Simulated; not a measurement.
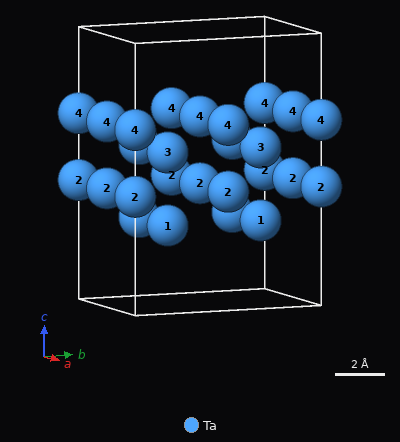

The structure as given in the input (spheres-only view of the 2 × 2 repeat of the cell, with the vacuum cut short, seen slightly off an axis; atoms are numbered from 1 in the order of the input).

**Single-point calculation of Ta**

The run: single-point calculation of Ta (slab, 4 atoms in the cell). Method and program: DFT LDA, scalar-relativistic, plane waves, PAW, PAW set soft_1, no spin polarisation.

The structure derives from an entry of the Crystallography Open Database. Figures and captions count atoms from 1; the log counts them from 0 in places.

Input:
```yaml
crystal:
  lattice:
    - [2.9274048677, 0.0, 0.0]
    - [0.0, 4.1399756664, 0.0]
    - [0.0, 0.0, 21.2171546443]
  atoms:
    - { symbol: Ta, position: [0.5, 0.5, 0.188526693] }
    - { symbol: Ta, position: [0.0, 0.0, 0.2575134379] }
    - { symbol: Ta, position: [0.5, 0.5, 0.3304560148] }
    - { symbol: Ta, position: [0.0, 0.0, 0.3872882477] }
basis:
  ecutwfc: 420
kpoints:
  mp_grid: { grid: [9, 7, 1] }
hamiltonian:
  xc: lda
  pseudopotentials: { kind: paw, paw: { folder: soft_1 } }
scf:
  occupations: { method: gaussian, width: 0.1 }
output:
  forces: true
  eigenvalues: true
efield:
  axis: 3
  dipole_correction: true
  ramp_width: 0.04
```

Machine: 1 thread of AMD EPYC (Zen 5), 32 GiB of memory available, shared host.

Launched with:
```bash
dft run input.yaml --threads 1 --pin off --max-ram 3072MiB --backend cpu --events-out ev --progress --plain --runs-dir out
```

Log:
```
Warning: [file] the record states the generating functional pbe (its physics header spells it `PBE`), which answers neither for hamiltonian.xc's functional nor for the lda family's — results may be inconsistent (PPs are generated against a specific XC)
Engine: dft, x86_64-unknown-linux-gnu
Pseudopotentials: kind: paw
Pseudopotential: Ta, paw, valence charge 13, recommended cutoff 420 eV (normal), [file]
Functional definition: SPW92
  exchange = slater_x
  correlation = pw_c
Crystal: 4 atoms, lattice volume = 257.139 Å³
Basis set: ecut = 420 eV, 5003 PW (Γ)
Bands: 32, of which v1, the nominal top of the filled ones, is band 26 counted from 1 (25 counted from 0)
Symmetry: 4 space group operations
Space group: Pmm2 (ITA 25), of the structure as read, at distance tolerance 6.4e-5 Å
k-points: 20 of 63
Non-local potential: Ta, projectors of the file, l = 0: 3, l = 1: 2, l = 2: 2, l = 3: 1
PAW form: soft (Blöchl's): semilocal exchange-correlation on the pseudo side does not see the compensation charge
PAW frozen core: Ta, regenerated for the run's functional, and the local potential with it (the file was generated under x = pbe(κ = 0.804, μ = 0.2195149727645171), c = pbe(β = 0.06672455060314922))
PAW one-centre angular grid: Ta, 590 points (default); XC on 64 Gauss nodes
Initial density: superposition of atomic densities (neutral atoms: chi_scale 0, normalization atom)
Initial wavefunctions: pseudopotential atomic-orbital guess
Functional: x = slater, c = lda
SCF iter   1: F=—  HF=-38732.099459 eV  |F-HF|=—  |Δ(HF+E_count)|=         —  Δρ=3.94e-2  dr2=3.38e1  ethr=3.10e-3  p=-0.000 e·Å  D=-5.58e-7 V/Å  ΔV_dip=0.00 eV  dr2_dipole=8.78e-1  V_vac-E_F(+/−)=7.45/7.45 eV  ⟨swp⟩=9.2  Hψ=3393  notcnv=0
efield: sawtooth ramp at fractional position 0.7679 (placed from the atoms, in the widest stretch of the axis that holds none; the zero of the levels goes with the place), width 0.0400; the density the first Hamiltonian is built on has a dipole p = -0.000 e·Å; the dipole correction subtracts the counter field D = -5.58e-7 V/Å, which shifts the + side's vacuum level by +0.00 eV against the − side's; the planar-averaged density in the ramp window peaks in size at 2.9e-6 e/Å³
preconditioner: auto → LDOS  [metal: Δε(μ)=0.015 eV  Ē_g=4.038 eV  σ=0.100 eV  W_gap=0.08  n_scr=32 (ndim 8)  ℏωp=10.4 eV  f_vac=0.600  D(μ)=6.78/eV (n_scr^D=42)  β→1.0]
SCF iter   2: F=—  HF=-38729.898361 eV  |F-HF|=—  |Δ(HF+E_count)|=    2.20e0  Δρ=3.62e-2  dr2=2.46e1  ethr=3.10e-3  p=-0.081 e·Å  D=-5.72e-2 V/Å  ΔV_dip=1.21 eV  dr2_dipole=1.05e0  V_vac-E_F(+/−)=3.14/1.93 eV  ⟨swp⟩=4.8  Hψ=1801  notcnv=0  defer=15
SCF iter   3: F=—  HF=-38728.177757 eV  |F-HF|=—  |Δ(HF+E_count)|=    1.72e0  Δρ=8.85e-3  dr2=1.46e0  ethr=3.10e-3  p=-0.014 e·Å  D=-9.98e-3 V/Å  ΔV_dip=0.21 eV  dr2_dipole=7.30e-2  V_vac-E_F(+/−)=4.95/4.74 eV  ⟨swp⟩=4.2  Hψ=1511  notcnv=0  defer=16
SCF iter   4: F=—  HF=-38728.034904 eV  |F-HF|=—  |Δ(HF+E_count)|=   1.43e-1  Δρ=2.74e-3  dr2=1.28e-1  ethr=2.81e-3  p=-0.019 e·Å  D=-1.31e-2 V/Å  ΔV_dip=0.28 eV  dr2_dipole=3.29e-4  V_vac-E_F(+/−)=4.38/4.10 eV  ⟨swp⟩=2.5  Hψ=787  notcnv=0  defer=14
SCF iter   5: F=—  HF=-38728.025125 eV  |F-HF|=—  |Δ(HF+E_count)|=   9.78e-3  Δρ=1.13e-3  dr2=1.85e-2  ethr=2.46e-4  p=-0.017 e·Å  D=-1.23e-2 V/Å  ΔV_dip=0.26 eV  dr2_dipole=1.65e-3  V_vac-E_F(+/−)=4.16/3.90 eV  ⟨swp⟩=2.5  Hψ=951  notcnv=0  defer=13
SCF iter   6: F=—  HF=-38728.024235 eV  |F-HF|=—  |Δ(HF+E_count)|=   8.90e-4  Δρ=3.71e-4  dr2=1.92e-3  ethr=3.56e-5  p=-0.015 e·Å  D=-1.06e-2 V/Å  ΔV_dip=0.23 eV  dr2_dipole=3.32e-4  V_vac-E_F(+/−)=4.17/3.94 eV  ⟨swp⟩=1.9  Hψ=731  notcnv=0  defer=13
SCF iter   7: F=—  HF=-38728.024106 eV  |F-HF|=—  |Δ(HF+E_count)|=   1.29e-4  Δρ=8.90e-5  dr2=3.23e-5  ethr=3.69e-6  p=-0.014 e·Å  D=-9.65e-3 V/Å  ΔV_dip=0.20 eV  dr2_dipole=2.77e-6  V_vac-E_F(+/−)=4.17/3.96 eV  ⟨swp⟩=1.9  Hψ=780  notcnv=0  defer=13
SCF iter   8: F=—  HF=-38728.024236 eV  |F-HF|=—  |Δ(HF+E_count)|=   1.29e-4  Δρ=2.43e-5  dr2=3.73e-6  ethr=6.21e-8  p=-0.013 e·Å  D=-9.33e-3 V/Å  ΔV_dip=0.20 eV  dr2_dipole=1.25e-6  V_vac-E_F(+/−)=4.16/3.97 eV  ⟨swp⟩=2.4  Hψ=968  notcnv=0  defer=13
SCF iter   9: F=—  HF=-38728.024236 eV  |F-HF|=—  |Δ(HF+E_count)|=   7.87e-7  Δρ=8.88e-6  dr2=4.26e-7  ethr=7.17e-9  p=-0.013 e·Å  D=-9.15e-3 V/Å  ΔV_dip=0.19 eV  dr2_dipole=5.23e-8  V_vac-E_F(+/−)=4.16/3.97 eV  ⟨swp⟩=2.0  Hψ=799  notcnv=0  defer=12
SCF iter  10: F=-38728.024237 eV  HF=-38728.024237 eV  |F-HF|=1.58e-8  |Δ(HF+E_count)|=   2.21e-7  Δρ=2.69e-6  dr2=6.55e-8  ethr=1.92e-10  p=-0.013 e·Å  D=-9.09e-3 V/Å  ΔV_dip=0.19 eV  dr2_dipole=2.06e-9  V_vac-E_F(+/−)=4.16/3.97 eV  ⟨swp⟩=14.1  Hψ=3500  notcnv=0
SCF 1 converged in 10 iterations: F = -38728.024237 eV  dr2 = 6.55e-8
  greatest PAW one-centre occupation: 0.999 electrons in one spin orbital (limit 2), on the Ta atom at site 2 (counted from 0), in its partial waves of l = 0
```

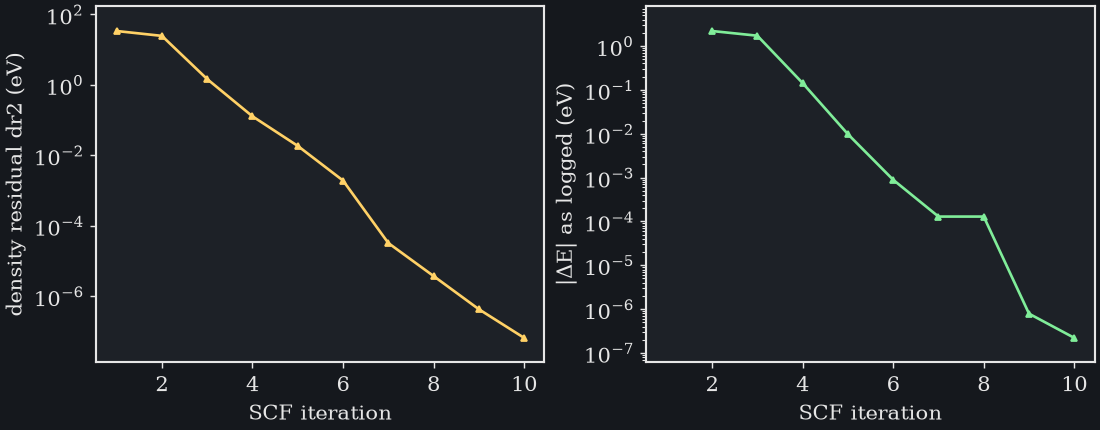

Convergence of the self-consistent field: density residual dr2 and size of the energy change against the SCF iteration. The residual falls at every step.

```
SCF converged after 10 iterations
Free energy (F): -38728.024237 eV
Harris-Foulkes:  -38728.024237 eV  (|F-HF|=1.58e-8)
Internal energy: -38727.995530 eV  (E = F + TS)
E sigma→0 (E₀):  -38728.009883 eV
Entropy (-TS):   -0.028706 eV (-7.177 meV/atom)
Fermi energy:    2.393463 eV
Dipole field:    D = -0.009147 V/Å  (p = -0.012999 e·Å, saw-weighted, corrected)
Work function:   Φ+ = 4.1609 eV   Φ− = 3.9668 eV
Levels:          The Fermi level and band energies are counted from a zero that moves with the ramp; work functions are not
--- Per-component energies (eV) ---
  E_band       = -1278.804806
  E_kinetic    = 1569.053406
  E_local      = -40616.543045  (includes V_loc(G=0)·N_el)
  E_nonlocal   = -23.539273
  E_hartree    = 19575.012315
  E_xc         = -1268.087194
  E_vxc        = -928.555417  (∫ρ·V_xc dr)
  E_paw        = -32229.958564  (= ΣΔE_a)
  E_vpaw       = -429.228559  (= ΣTr[D̂ρ^β])
  E_aug_tail   = 0.000396  (compensation charges beyond the density's cutoff)
  E_efield     = 0.000059  (sawtooth field / dipole correction)
  E_vefield    = 0.030786  (∫n·V_field dr)
  E_ewald      = 14265.030381
  E_core_change = 1.035988  (= ΣΔE_core)
  E_smearing   = -0.028706  (= −TS)
  E_closure    = 0.000000  (closes the sum)
  Σ components = -38728.024237   (vs F -38728.024237, Δ=0.00e0)
--- Forces (eV/Å), atoms counted from 1 ---
  atom   1  Ta     0.00000000     0.00000000     1.77923608
  atom   2  Ta     0.00000000    -0.00000000    -1.85859560
  atom   3  Ta     0.00000000     0.00000000     0.00446047
  atom   4  Ta     0.00000000     0.00000000     0.07501508
  max |Σ_I F_I| component: 1.16e-4 eV/Å
--- Band table (eV; the first three rows and the last of 20) ---
  k-point 0: bands = ["-65.5174", "-65.2910", "-65.0886", "-64.9930", "-32.2516", "-32.1546", "-32.0470", "-32.0302", "-31.6196", "-31.6024", "-31.5156", "-31.5153", "-31.2963", "-31.2165", "-31.1345", "-31.0670", "-4.9381", "-2.6437", "-1.6550", "-0.6100", "-0.4103", "0.6008", "1.3835", "1.9221", "2.1702", "2.2640", "2.7970", "2.9169", "2.9497", "3.7378", "4.3856", "4.4123"]
  k-point 1: bands = ["-65.5168", "-65.2881", "-65.0882", "-64.9968", "-32.2670", "-32.1494", "-32.1254", "-31.9530", "-31.6260", "-31.5940", "-31.5019", "-31.5012", "-31.2743", "-31.2206", "-31.1609", "-31.0859", "-4.6805", "-2.5561", "-1.5836", "-0.8210", "-0.3266", "0.6701", "1.2527", "1.8690", "2.3714", "2.5924", "2.8337", "2.9501", "3.1868", "3.6235", "3.8298", "4.3893"]
  k-point 2: bands = ["-65.5154", "-65.2814", "-65.0872", "-65.0061", "-32.2963", "-32.2333", "-32.0676", "-31.9317", "-31.6395", "-31.5762", "-31.4627", "-31.4220", "-31.2988", "-31.2294", "-31.1861", "-31.1360", "-3.9600", "-2.3429", "-1.5405", "-1.2671", "-0.0341", "0.9256", "1.2303", "1.6331", "2.6400", "2.8696", "2.9152", "3.2776", "3.3211", "3.4071", "3.7576", "3.9157"]
  k-point 19: bands = ["-65.4781", "-65.2380", "-65.0488", "-64.9780", "-32.3148", "-32.3013", "-32.1686", "-32.1023", "-32.0355", "-31.9771", "-31.6639", "-31.5542", "-31.4084", "-31.3544", "-31.3103", "-31.2667", "-1.5149", "-1.3513", "-0.2127", "0.1010", "0.5398", "0.5604", "1.4468", "1.8073", "2.0595", "2.1736", "2.7979", "3.2785", "3.6884", "3.8344", "4.4678", "4.8313"]
```

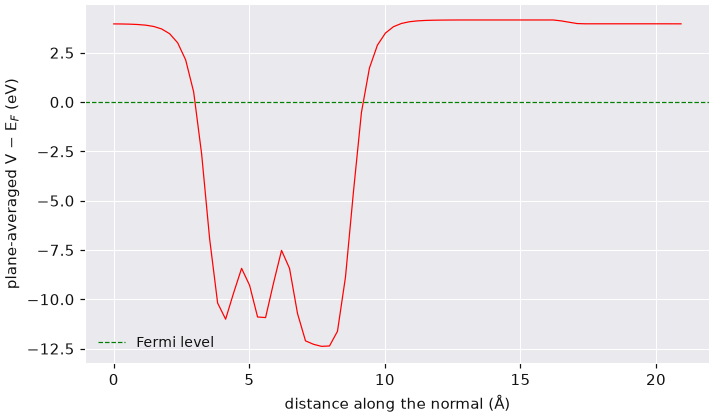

Plane average of the electrostatic potential energy of an electron across the cell, from the Fermi level. The vacuum level lies 4.16 eV above the Fermi level on the upper side and 3.97 eV on the lower.

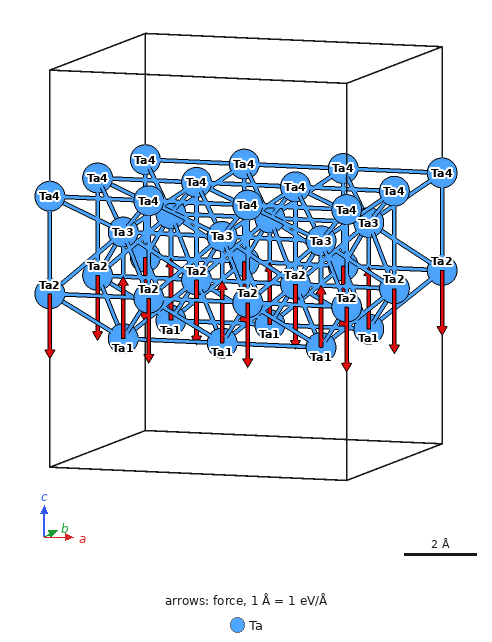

Forces on the atoms as red arrows (ball-and-stick view of the 3 × 2 repeat of the cell, with the vacuum cut short, seen slightly off an axis; atoms are numbered from 1 in the order of the input); the smallest are left out. The largest act on Ta2 (1.86 eV/Å); Ta1 (1.78 eV/Å). The geometry is not a stationary point of this energy.

Key numbers:

```json
{"quantity": "outcome", "value": "converged"}
{"quantity": "electrons treated", "value": "52"}
{"quantity": "free energy", "value": "−38728.0242 eV"}
{"quantity": "work function, top face", "value": "4.16 eV"}
{"quantity": "work function, bottom face", "value": "3.97 eV"}
{"quantity": "Fermi energy", "value": "2.393 eV"}
{"quantity": "gap on the k-point mesh", "value": "none (metallic)"}
{"quantity": "work function (upper face)", "value": "4.16 eV"}
{"quantity": "largest force (length of the vector)", "value": "1.859 eV/Å"}
{"quantity": "wall time", "value": "3.8 s"}
{"quantity": "peak memory", "value": "0.47 GiB"}
```

Remarks:

Warnings of the run: the PAW datasets were made with another functional. Spin–orbit coupling is left out, which matters for Ta.
